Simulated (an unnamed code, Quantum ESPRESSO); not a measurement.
# MgO (P-6m2): zone-centre phonons, part 3 of 3

Which modes does MgO (P-6m2) have at the zone centre?

Quantum ESPRESSO 7.5; DFT LDA, scalar-relativistic, plane waves, PseudoDojo norm-conserving pseudopotentials.

So far, highest mode moved by the LO-TO term (cm⁻¹): step 9 (the LO-TO splitting (1 0 0)) 661; step 10 (q direction 0×0×1) 690. The relaxed cell has a = 2.871, c = 2.624 Å (conventional setting).

**11. Modes along a direction of q (1 1 1)**

dynmat.in reads:

```
&INPUT
  fildyn = 'g.dyn'
  asr    = 'simple'
  fileig = 'dynmat.eig'
  q(1)   = 1.0
  q(2)   = 1.0
  q(3)   = 1.0
/
```

Run with:

```
> dynmat.x -in dynmat.in > dynmat.out
```

The program printed:

```text
[banner, memory and clock lines left out]
Program DYNMAT v.7.5

     Reading Dynamical Matrix from file g.dyn
     ...Force constants read
     ...epsilon and Z* read

     Polarizability (A^3 units)
     multiply by 0.557723 for Clausius-Mossotti correction
         3.505090    0.000000    0.000000
         0.000000    3.505090   -0.000000
         0.000000   -0.000000    3.627674

     IR activities are in (D/A)^2/amu units

# mode   [cm-1]    [THz]      IR
    1     -0.00   -0.0000    0.0000
    2     -0.00   -0.0000    0.0000
    3      0.00    0.0000    0.0000
    4    346.49   10.3874    9.3314
    5    353.92   10.6104   10.0577
    6    671.19   20.1217    9.7606
```

This step gave:

```
highest mode moved by the LO-TO term : 671.2 cm⁻¹
```

Zone-centre frequencies as printed; negative means imaginary. Modes:

| mode | frequency (cm⁻¹) |
| --- | --- |
| 1 | 0 |
| 2 | 0 |
| 3 | 0 |
| 4 | 346.5 |
| 5 | 353.9 |
| 6 | 671.2 |

The field moves 2 modes; the highest of them now lies at 671 cm⁻¹, where the highest that moved away lay at 358.

**12. A second program**

A second program on the same cell, potentials, cutoff and meshes tests the implementation of the phonon response, not its convergence. Its field response is summed in its own way. Its k mesh is centred on Γ.

This step: DFT LDA, scalar-relativistic, plane waves, PseudoDojo norm-conserving pseudopotentials (unnamed code).

input.yaml reads:

```yaml
crystal:
  lattice:
    - [2.8710373216, 0.0, 0.0]
    - [-1.4355186611, 2.4863912556, 0.0]
    - [0.0, 0.0, 2.623841066]
  atoms:
    - { symbol: Mg, position: [0.0, 0.0, 0.0] }
    - { symbol: O, position: [0.3333333333, 0.6666666667, 0.5] }
kpoints:
  mp_grid: { grid: [9, 9, 8] }
hamiltonian:
  xc: lda
  pseudopotentials: { kind: nc, accuracy: standard }
scf:
  occupations: { method: fixed }
output:
  eigenvalues: true
basis:
  ecutwfc: 1142.878
phonons:
  method: dfpt
  dielectric: true
  rigid_motions: translations
```

Run with:

```
> dft run input.yaml --threads 4 --pin off --max-ram 8192MiB --backend cpu --events-out ev --progress --plain --runs-dir out
```

The program printed:

```text
Warning: basis.ecutwfc = 1142.878 eV is below the records' recommended 1142.878222 eV, and the density's cutoff is lower with it unless basis.ecutrho_ratio is high enough to keep the records' density cutoff: compare with a run at a higher cutoff
Engine: dft, aarch64-unknown-linux-gnu
Pseudopotentials: kind: nc
Pseudopotential: Mg, nc, valence charge 10, recommended cutoff 1142.878222 eV (normal), Mg.nc.paw (PseudoDojo's, or run here from an input of PseudoDojo's; its table is named by hamiltonian.pseudopotentials.accuracy)
Pseudopotential: O, nc, valence charge 6, recommended cutoff 1142.878222 eV (normal), O.nc.paw (PseudoDojo's, or run here from an input of PseudoDojo's; its table is named by hamiltonian.pseudopotentials.accuracy)
Functional definition: SPW92
  exchange = slater_x
  correlation = pw_c
Crystal: 2 atoms, lattice volume = 18.730 Å³
Basis set: ecut = 1142.878 eV, 1629 PW (Γ), exchange–correlation on 64×64×60 points (8 copies of the dense FFT grid, shifted against one another)
Bands: 12, of which v1, the nominal top of the filled ones, is band 8 counted from 1 (7 counted from 0)
Symmetry: 12 space group operations
k-points: 185 of 648 (irreducible under 2 space group operations, time reversal used)
Non-local potential: Mg, projectors of the file, l = 0: 2, l = 1: 2
Non-local potential: O, projectors of the file, l = 0: 2, l = 1: 2, l = 2: 1
Initial density: superposition of atomic densities (chi_scale 0.1, normalization cell, long waves kept (reshape's long-wave potential 0.00 eV rms))
Initial wavefunctions: pseudopotential atomic-orbital guess
Functional: x = slater, c = lda
SCF iter   1: F=—  HF=-2065.498164 eV  |F-HF|=—  |Δ(HF+E_count)|=         —  Δρ=9.35e-2  dr2=7.83e-1  ethr=3.10e-3  ⟨swp⟩=5.4  Hψ=11790  notcnv=0  defer=367
preconditioner: auto → none  [insulator: Δε(μ)=3.599 eV  Ē_g=18.129 eV  n_scr=8 (ndim 8)  ℏωp=24.3 eV  f_vac=0.000  ε∞_Penn≈2.8]
SCF iter   2: F=—  HF=-2065.155594 eV  |F-HF|=—  |Δ(HF+E_count)|=   3.43e-1  Δρ=3.16e-2  dr2=9.49e-2  ethr=3.10e-3  ⟨swp⟩=2.5  Hψ=5040  notcnv=0  defer=366
SCF iter   3: F=—  HF=-2065.122904 eV  |F-HF|=—  |Δ(HF+E_count)|=   3.27e-2  Δρ=6.91e-3  dr2=3.58e-3  ethr=5.93e-4  ⟨swp⟩=2.2  Hψ=3757  notcnv=0  defer=368
SCF iter   4: F=—  HF=-2065.123315 eV  |F-HF|=—  |Δ(HF+E_count)|=   4.11e-4  Δρ=4.68e-3  dr2=2.91e-3  ethr=2.24e-5  ⟨swp⟩=2.2  Hψ=3363  notcnv=0  defer=370
SCF iter   5: F=—  HF=-2065.122471 eV  |F-HF|=—  |Δ(HF+E_count)|=   8.44e-4  Δρ=2.71e-4  dr2=4.16e-6  ethr=1.82e-5  ⟨swp⟩=2.0  Hψ=3129  notcnv=0  defer=370
SCF iter   6: F=—  HF=-2065.122467 eV  |F-HF|=—  |Δ(HF+E_count)|=   4.09e-6  Δρ=3.42e-5  dr2=1.06e-7  ethr=2.60e-8  ⟨swp⟩=2.1  Hψ=3004  notcnv=0  defer=178
SCF iter   7: F=—  HF=-2065.122470 eV  |F-HF|=—  |Δ(HF+E_count)|=   3.39e-6  Δρ=5.58e-6  dr2=8.08e-10  ethr=6.61e-10  ⟨swp⟩=2.2  Hψ=3307  notcnv=0  defer=3
SCF iter   8: F=-2065.122470 eV  HF=-2065.122470 eV  |F-HF|=1.82e-12  |Δ(HF+E_count)|=  3.71e-10  Δρ=3.47e-7  dr2=5.27e-12  ethr=1.00e-12  ⟨swp⟩=8.3  Hψ=13214  notcnv=0
SCF 1 converged in 8 iterations: F = -2065.122470 eV  dr2 = 5.27e-12
NSCF: frozen V_eff on 4 k-points
DFPT response loops at Γ: preconditioner auto → none (the input reference at scf.mixing.eps_inf says where Resta's filter doesn't serve); β = 0.50; Broyden in place of MSR1
── the response to a field inside a basis, on 12×12×12 k-points: an SCF that follows is theirs, and a resumed run solves both again ──
Bands: 9, of which v1, the nominal top of the filled ones, is band 8 counted from 1 (7 counted from 0)
k-points: 252 of 1728 (irreducible under 4 space group operations, time reversal used)
Initial density: handed on by an earlier stage of this run
Initial wavefunctions: pseudopotential atomic-orbital guess (no wavefunctions were taken with the density)
Eigensolver: Dense (252 Hₖ)
SCF iter   1: F=—  HF=-2065.120345 eV  |F-HF|=—  |Δ(HF+E_count)|=         —  Δρ=1.21e-4  dr2=2.00e-7  ethr=1.00e-1
preconditioner: auto → none  [insulator: Δε(μ)=3.823 eV  Ē_g=12.775 eV  n_scr=8 (ndim 8)  ℏωp=24.3 eV  f_vac=0.000  ε∞_Penn≈4.6]
SCF iter   2: F=-2065.120345 eV  HF=-2065.120345 eV  |F-HF|=1.04e-7  |Δ(HF+E_count)|=   3.18e-7  Δρ=6.02e-5  dr2=4.70e-8  ethr=1.25e-9
SCF 1 converged in 2 iterations: F = -2065.120345 eV  dr2 = 4.70e-8
DFPT response loops at Γ: mixed as the last ones told, above
WARN: field response: ε∞ stands inside a basis, on 12×12×12 points; the force constants stand on the 9×9×8 k-mesh, whose period is 13.27 times the interband length at k = (0.0000, 0.0000, 0.0000), direct gap 3.930 eV, under 14: take them and everything formed from them as unconverged, and compare with a denser kpoints.mp_grid
SCF converged after 8 iterations
Free energy (F): -2065.122470 eV
Harris-Foulkes:  -2065.122470 eV  (|F-HF|=1.82e-12)
Internal energy: -2065.122470 eV  (E = F + TS)
E sigma→0 (E₀):  -2065.122470 eV
Fermi energy:    8.305230 eV
--- Per-component energies (eV) ---
  E_band       = -297.007317
  E_kinetic    = 1228.656001
  E_local      = -1686.768641  (includes V_loc(G=0)·N_el)
  E_nonlocal   = -569.056836
  E_hartree    = 568.290277
  E_xc         = -324.967666
  E_vxc        = -406.418427  (∫ρ·V_xc dr)
  E_ewald      = -1281.275605
  E_smearing   = -0.000000  (= −TS)
  E_closure    = 0.000000  (closes the sum)
  Σ components = -2065.122470   (vs F -2065.122470, Δ=0.00e0)
--- Band table (eV; the first three rows and the last of 185) ---
  k-point 0: bands = [... 4 lower, -9.1523, 7.6793, 7.6793, 7.8776, 11.8076, 20.3008, 24.2776, 24.2776]
  k-point 1: bands = [... 4 lower, -8.9896, 6.7462, 7.7543, 7.7543, 12.6392, 20.4923, 24.4808, 24.4808]
  k-point 2: bands = [... 4 lower, -8.5631, 4.7882, 7.9414, 7.9414, 14.0777, 20.3074, 25.0658, 25.0658]
  k-point 184: bands = [... 4 lower, -7.1255, 4.0976, 5.4237, 6.8838, 14.9126, 21.1379, 21.2717, 22.8189]
--- Phonons (Γ-DFPT): 4 representative perturbations + reference, on 185 of 648 k-points (Σ response iterations 12) ---
  k mesh reduced under 2 symmetry operations, with k and −k counted as one. Each operation leaves every solved perturbation unchanged. A smaller set is not considered because the run solves the response to a homogeneous field
  ASR residual: 3.085e-4 → 0.000e0 eV/Å²; symmetrization residual: 7.561e-6 eV/Å²
  ASR residual per site (eV/Å²): 1.26e-4 3.09e-4
  Γ frequencies (cm⁻¹): 0.00 0.00 0.00 346.40 346.40 358.14
  ε∞ (high-frequency dielectric tensor):
        3.352363    -0.000000     0.000000
       -0.000000     3.352363     0.000000
        0.000000     0.000000     3.413833
  ε⁰ (static dielectric tensor: ions relaxed, cell fixed):
       12.201611     0.000000     0.000000
        0.000000    12.201611     0.000000
        0.000000     0.000000    12.701890
  ε⁰ − ε∞ (ionic part):
        8.849248     0.000000     0.000000
        0.000000     8.849248     0.000000
        0.000000     0.000000     9.288058
  softest optical mode at Γ: 346.40 cm⁻¹; the repairs (sum rule, projections) moved no ω² at Γ by more than (2.45 cm⁻¹)²
  Born effective charges Z* (e; rows j = field, columns β = displacement):
    site 0:
         1.97478    0.00000    0.00000
         0.00000    1.97478    0.00000
         0.00000    0.00000    2.09171
    site 1:
        -1.97478   -0.00000    0.00000
        -0.00000   -1.97478    0.00000
         0.00000    0.00000   -2.09171
  Z* charge neutrality: 5.640e-4 e pre-enforcement
  solved inside a basis spanned on kpoints, on 12×12×12 k-points, its susceptibility summed on 14×14×14: ε∞ is read to err by 7.9e-3, Z* by 1.1e-2 e (field_mesh: kpoints solves on kpoints); Z* is corrected for what the basis lacks
  optical modes at Γ without the LO–TO term, one row a degenerate level:
      ω (cm⁻¹)  modes    IR ((D/Å)²/amu)
        346.40      2            18.6504
        358.14      1            10.4622
  optical modes at Γ + LO–TO along q̂ = [1.0000, 0.0000, 0.0000]:
      ω (cm⁻¹)  modes    IR ((D/Å)²/amu)
        346.40      1             9.3252
        358.14      1            10.4622
        660.87      1             9.3252
  optical modes at Γ + LO–TO along q̂ = [0.0000, 1.0000, 0.0000]:
      ω (cm⁻¹)  modes    IR ((D/Å)²/amu)
        346.40      1             9.3252
        358.14      1            10.4622
        660.87      1             9.3252
  optical modes at Γ + LO–TO along q̂ = [0.0000, 0.0000, 1.0000]:
      ω (cm⁻¹)  modes    IR ((D/Å)²/amu)
        346.40      2            18.6504
        690.83      1            10.4622
```

Run time: 30 s. Hardware: 4 threads; peak memory 0.88 GiB.

Read from the output:

```
sum-rule residual before enforcement             : 3.09e-4 eV/Å²
miss of the charge sum rule                      : 5.64e-4 e
estimated error of the dielectric tensor         : 0.007900
estimated error of the Born charges              : 0.01080 e
highest optical zone-centre mode (no LO-TO term) : 358.1 cm⁻¹
lowest optical zone-centre mode                  : 346.4 cm⁻¹
mean high-frequency dielectric constant          : 3.373
largest Born charge in size (third of the trace) : 2.014 e
highest mode moved by the LO-TO term             : 690.8 cm⁻¹
```

Transverse modes. Infrared lines, with heights relative to the strongest:

| position (cm⁻¹) | label | IR intensity ((D/Å)²/amu), degenerate modes summed, relative |
| --- | --- | --- |
| 346 | E' | 100 |
| 358 | A2'' | 56 |

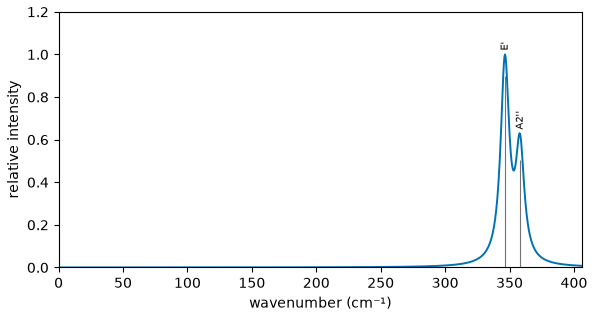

The infrared spectrum, broadened with Lorentzians of width 8 cm⁻¹; bars mark the lines.

The log warns that the force constants on this k mesh are to be taken as unconverged.

**13. The two compared: QE PseudoDojo and the unnamed code, PseudoDojo**

Worked out from the results:

```
root-mean-square difference : 0.07 cm⁻¹
largest difference          : 0.09 cm⁻¹
```

Frequencies side by side, by row:

| q (reciprocal lattice) | mode | QE PseudoDojo (cm⁻¹) | unnamed code, PseudoDojo (cm⁻¹) |
| --- | --- | --- | --- |
| 0 0 0 | 1 | 0 | 0 |
| 0 0 0 | 2 | 0 | 0 |
| 0 0 0 | 3 | 0 | 0 |
| 0 0 0 | 4 | 346.5 | 346.4 |
| 0 0 0 | 5 | 346.5 | 346.4 |
| 0 0 0 | 6 | 358.1 | 358.1 |

The two runs side by side. Further quantities:

| quantity | QE PseudoDojo | unnamed code, PseudoDojo |
| --- | --- | --- |
| mean ε∞ | 3.379 | 3.373 |
| largest Born charge in size (e; the first before, the second after the charge sum rule) | 2.016 | 2.014 |

At the zone centre the largest difference (acoustic modes at Γ apart) is 0.03 % of the highest mode.

**14. Results**

```
space group after relaxation                                           : P-6m2
volume per atom                                                        : 9.37 Å³
gap on the k-mesh                                                      : 3.50 eV
highest optical zone-centre mode (no LO-TO term)                       : 358.1 cm⁻¹
lowest optical zone-centre mode                                        : 346.5 cm⁻¹
highest mode moved by the LO-TO term                                   : 689.9 cm⁻¹
mean high-frequency dielectric constant                                : 3.38
largest Born charge in size (third of the trace)                       : 2.02 e
mean static dielectric constant                                        : 12.4
imaginary optical modes at the zone centre (no q mesh in this session) : none
largest difference from the unnamed code, PseudoDojo                             : 0.09 cm⁻¹
```

What this shows: At the LDA level the optical modes of MgO (P-6m2) at the zone centre (no LO-TO term) run from 346 to 358 cm⁻¹. Along the directions run, the highest mode that the macroscopic field moves lies at 690 cm⁻¹. Lattice motion raises the mean dielectric constant from 3.379 to 12.38. The Born charge of O is -2.016 e against a formal charge of -2, close to the ionic value. QE PseudoDojo and the unnamed code, PseudoDojo agree to 0.09 cm⁻¹ (0.03 % of the highest mode compared) on all solved modes but the acoustic ones at Γ, without the LO-TO term. These are harmonic frequencies at zero temperature: anharmonic shifts and linewidths and thermal expansion are left out. The unnamed code's log warns that force constants on this k mesh are to be taken as unconverged, an error that the frequencies of both programs share. The structure comes from a database and need not be the phase that is stable at ambient conditions.

[Host names and launcher messages were left out of these logs when they were recorded.]

[Logs are printed without paths, hosts, clocks, repeated set-up lines and the standing remarks that a program may print on its own settings, such as how far it seeks lower states.]

[Hosts, paths, dates, database ids (printed as entryN), source tags and the programs' standing remarks are cut or masked in the printed files.]
